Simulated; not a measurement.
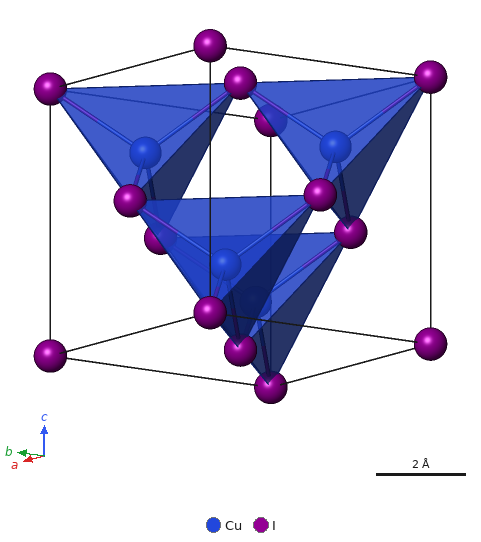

Figure 1. The structure as given in the input (polyhedral view of the cell 4 times as large as that of the calculation, set on its symmetry axes, seen at an oblique angle; polyhedra are completed across the faces of the cell).

## CuI: single-point calculation

CuI (F-43m, 2 atoms in the cell), computed with DFT, r2SCAN, PAW with the program's default frozen-core files, scalar-relativistic; levels at fixed fractional wave vectors of a strained or displaced cell, no spin polarisation.

The structure derives from an entry of the Crystallography Open Database. It belongs to a series of runs on one base structure; here: under -2 GPa.

Input file:
```yaml
crystal:
  lattice:
    - [3.06340691167, 3.06340691167, 0.0]
    - [-3.06340691167, 3.06340691167, 0.0]
    - [0.0, 3.06340691167, 3.06340691167]
  atoms:
    - { symbol: Cu, position: [0.75, 0.25, 0.5] }
    - { symbol: I, position: [0.0, 0.0, 0.0] }
kpoints:
  mp_grid: { grid: [6, 6, 6] }
scf:
  occupations: { method: fixed }
  convergence: { dr2_threshold: 1.0e-10 }
hamiltonian:
  xc: r2scan
  pseudopotentials: { kind: paw }
output:
  forces: true
  stress: true
  eigenstates:
    kpoints:
      - [0.0, 0.0, 0.0]
      - [-0.5, -0.5, -0.5]
      - [-0.5, 0.5, 0.0]
      - [0.0, 0.0, -0.5]
      - [0.0, -0.5, -0.5]
      - [0.0, 0.5, 0.0]
      - [-0.5, 0.0, 0.0]
      - [-0.5, 0.0, -0.5]
  eigenvalues: true
```

Hardware: 1 thread of Arm Neoverse V2, 24 GiB of memory available, shared host.

Launched with:
```bash
dft run input.yaml --threads 1 --pin off --max-ram 3072MiB --backend cpu --events-out ev --progress --plain --runs-dir out
```

Log:
```
Engine: dft, aarch64-unknown-linux-gnu
Pseudopotentials: kind: paw
Pseudopotential: Cu, paw, valence charge 19, recommended cutoff 500 eV (meta_gga), Cu.paw
Pseudopotential: I, paw, valence charge 17, recommended cutoff 500 eV (meta_gga), I.paw
Functional definition: r2SCAN
  parameter k0 = 0.174
  parameter k1 = 0.065
  parameter a1 = 4.9479
  exchange = r2scan_x(k0 = k0, k1 = k1, a1 = a1)
  correlation = r2scan_c
Crystal: 2 atoms, lattice volume = 57.497 Å³
Basis set: ecut = 500 eV, 1459 PW (Γ), exchange–correlation on 128×128×128 points (64 copies of the dense FFT grid, shifted against one another)
Bands: 22, of which v1, the nominal top of the filled ones, is band 18 counted from 1 (17 counted from 0)
Symmetry: 24 space group operations
Space group: F-43m (ITA 216), of the structure as read, at distance tolerance 3.9e-5 Å
k-points: 16 of 216 (time reversal used)
Non-local potential: Cu, projectors of the file, l = 0: 3, l = 1: 2, l = 2: 3, l = 3: 1
Non-local potential: I, projectors of the file, l = 0: 2, l = 1: 2, l = 2: 2, l = 3: 2
PAW form: soft (Blöchl's): semilocal exchange-correlation on the pseudo side does not see the compensation charge
PAW frozen core: Cu, regenerated for the run's functional (the file was generated under x = pbe(κ = 0.804, μ = 0.2195149727645171), c = pbe(β = 0.06672455060314922))
PAW frozen core: I, regenerated for the run's functional (the file was generated under x = pbe(κ = 0.804, μ = 0.2195149727645171), c = pbe(β = 0.06672455060314922))
PAW one-centre angular grid: Cu, 590 points (default); XC on 160 Gauss nodes
PAW one-centre angular grid: I, 590 points (default); XC on 160 Gauss nodes
Initial density: superposition of atomic densities (neutral atoms: chi_scale 0, normalization atom), corrected by the library's trained network
Initial wavefunctions: pseudopotential atomic-orbital guess
Functional: x = r2scan, c = r2scan; τ floored in thin density (d = 2e-4 eV/Å³)
SCF iter   1: F=—  HF=-14159.655134 eV  |F-HF|=—  |Δ(HF+E_count)|=         —  Δρ=2.34e-2  dr2=1.86e-1  dr2_τ=9.87e-4  ethr=1.77e-3  ⟨swp⟩=5.1  Hψ=1438  notcnv=0  defer=28
preconditioner: auto → none  [insulator: Δε(μ)=1.745 eV  Ē_g=9.494 eV  n_scr=14 (ndim 8)  ℏωp=20.8 eV  f_vac=0.190  ε∞_Penn≈5.8]
SCF iter   2: F=—  HF=-14159.697840 eV  |F-HF|=—  |Δ(HF+E_count)|=   4.27e-2  Δρ=2.71e-2  dr2=2.80e-1  dr2_τ=1.62e-3  ethr=5.16e-4  ⟨swp⟩=3.0  Hψ=843  notcnv=0  defer=28
SCF iter   3: F=—  HF=-14159.626792 eV  |F-HF|=—  |Δ(HF+E_count)|=   7.10e-2  Δρ=2.26e-3  dr2=3.13e-3  dr2_τ=4.92e-5  ethr=5.16e-4  ⟨swp⟩=2.0  Hψ=577  notcnv=0  defer=28
SCF iter   4: F=—  HF=-14159.626047 eV  |F-HF|=—  |Δ(HF+E_count)|=   7.45e-4  Δρ=2.10e-3  dr2=1.66e-3  dr2_τ=3.94e-6  ethr=8.70e-6  ⟨swp⟩=3.1  Hψ=582  notcnv=0  defer=28
SCF iter   5: F=—  HF=-14159.625732 eV  |F-HF|=—  |Δ(HF+E_count)|=   3.15e-4  Δρ=6.74e-4  dr2=1.80e-4  dr2_τ=3.51e-7  ethr=4.61e-6  ⟨swp⟩=2.0  Hψ=465  notcnv=0  defer=28
SCF iter   6: F=—  HF=-14159.625697 eV  |F-HF|=—  |Δ(HF+E_count)|=   3.42e-5  Δρ=2.95e-5  dr2=5.66e-7  dr2_τ=3.11e-8  ethr=5.00e-7  ⟨swp⟩=2.0  Hψ=438  notcnv=0  defer=26
SCF iter   7: F=—  HF=-14159.625694 eV  |F-HF|=—  |Δ(HF+E_count)|=   3.53e-6  Δρ=4.77e-6  dr2=1.34e-8  dr2_τ=2.62e-10  ethr=1.57e-9  ⟨swp⟩=2.0  Hψ=576  notcnv=0  defer=24
SCF iter   8: F=—  HF=-14159.625694 eV  |F-HF|=—  |Δ(HF+E_count)|=   4.12e-9  Δρ=6.65e-7  dr2=1.30e-10  dr2_τ=6.14e-12  ethr=3.74e-11  ⟨swp⟩=2.0  Hψ=577  notcnv=0  defer=24
SCF iter   9: F=-14159.625694 eV  HF=-14159.625694 eV  |F-HF|=7.28e-12  |Δ(HF+E_count)|=  9.82e-11  Δρ=1.44e-7  dr2=7.36e-12  dr2_τ=2.35e-13  ethr=1.00e-12  ⟨swp⟩=7.9  Hψ=1800  notcnv=0
SCF 1 converged in 9 iterations: F = -14159.625694 eV  dr2 = 7.36e-12
  greatest PAW one-centre occupation: 1.000 electrons in one spin orbital (limit 2), on the Cu atom at site 0 (counted from 0), in its partial waves of l = 0
NSCF: frozen V_eff on 8 k-points
SCF converged after 9 iterations
Free energy (F): -14159.625694 eV
Harris-Foulkes:  -14159.625694 eV  (|F-HF|=7.28e-12)
Internal energy: -14159.625694 eV  (E = F + TS)
E sigma→0 (E₀):  -14159.625694 eV
Fermi energy:    7.520575 eV
--- Per-component energies (eV) ---
  E_band       = -918.808237
  E_kinetic    = 488.395432
  E_local      = -7711.211547  (includes V_loc(G=0)·N_el)
  E_nonlocal   = 322.145287
  E_hartree    = 3586.233382
  E_xc         = -201.429374
  E_vxc        = -259.183046  (∫ρ·V_xc dr)
  E_paw        = -6532.666843  (= ΣΔE_a)
  E_vpaw       = -947.930067  (= ΣTr[D̂ρ^β])
  E_aug_tail   = 0.000124  (compensation charges beyond the density's cutoff)
  E_vtau       = 16.508636  (kinetic-family band-sum trace: ∫τ·v_τ [+ j·A + Jᵃ·Aᵃ] dr)
  E_ewald      = -4110.864100
  E_core_change = -0.228055  (= ΣΔE_core)
  E_smearing   = -0.000000  (= −TS)
  E_closure    = 0.000000  (closes the sum)
  Σ components = -14159.625694   (vs F -14159.625694, Δ=0.00e0)
--- Forces (eV/Å), atoms counted from 1 ---
  atom   1  Cu     0.00000000     0.00000000     0.00000000
  atom   2  I      0.00000000    -0.00000000     0.00000000
  max |Σ_I F_I| component: 1.39e-17 eV/Å
--- Stress (GPa, compression-positive) ---
       -1.954160      -0.000000       0.000000
        0.000000      -1.954160      -0.000000
        0.000000       0.000000      -1.954160
  P = ⅓ Tr σ = -1.9542 GPa (-19.542 kbar)
--- Band table (eV; the first three rows and the last of 16) ---
  k-point 0: bands = ["-107.5631", "-63.4373", "-63.4373", "-63.4373", "-39.1468", "-39.1468", "-39.1468", "-39.1400", "-39.1400", "-6.8390", "3.8582", "3.8582", "3.8582", "5.8151", "5.8151", "7.5206", "7.5206", "7.5206", "9.0440", "12.8189", "12.8189", "12.8189"]
  k-point 1: bands = ["-107.5631", "-63.4373", "-63.4373", "-63.4373", "-39.1469", "-39.1467", "-39.1467", "-39.1400", "-39.1399", "-6.6762", "3.3079", "3.8196", "3.8196", "5.7652", "5.8368", "6.8639", "7.0718", "7.0718", "10.4405", "11.8077", "13.7512", "13.7512"]
  k-point 2: bands = ["-107.5631", "-63.4374", "-63.4373", "-63.4373", "-39.1471", "-39.1464", "-39.1464", "-39.1401", "-39.1397", "-6.3198", "2.3636", "3.7409", "3.7409", "5.7017", "5.8802", "6.2653", "6.4031", "6.4031", "10.7725", "11.1118", "15.4411", "15.8459"]
  k-point 15: bands = ["-107.5631", "-63.4374", "-63.4374", "-63.4373", "-39.1467", "-39.1466", "-39.1463", "-39.1400", "-39.1398", "-6.1670", "2.3168", "3.0622", "3.7369", "5.7230", "5.8158", "5.9487", "6.1574", "6.4758", "11.7871", "12.4682", "13.8534", "15.4300"]
```

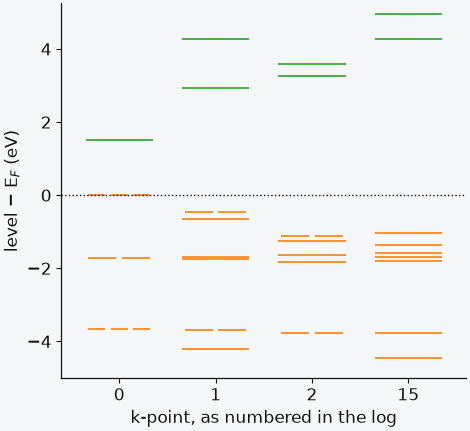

Figure 2. Kohn–Sham levels near the Fermi level (dotted) at the few k-points that the log prints; levels within 0.02 eV of each other stand side by side. Among these points the highest filled and lowest empty levels are 1.52 eV apart, which is the gap on the mesh.

Summary:

```json
{"quantity": "outcome", "value": "converged"}
{"quantity": "space group (tolerance 0.01 Å)", "value": "F-43m (216)"}
{"quantity": "electrons treated", "value": "36"}
{"quantity": "free energy", "value": "−14159.6257 eV"}
{"quantity": "Fermi energy", "value": "7.521 eV"}
{"quantity": "gap on the k-point mesh", "value": "1.52 eV"}
{"quantity": "pressure", "value": "−1.95 GPa"}
{"quantity": "largest force (length of the vector)", "value": "under 0.001 eV/Å"}
{"quantity": "wall time", "value": "8.5 s"}
{"quantity": "peak memory", "value": "0.45 GiB"}
```
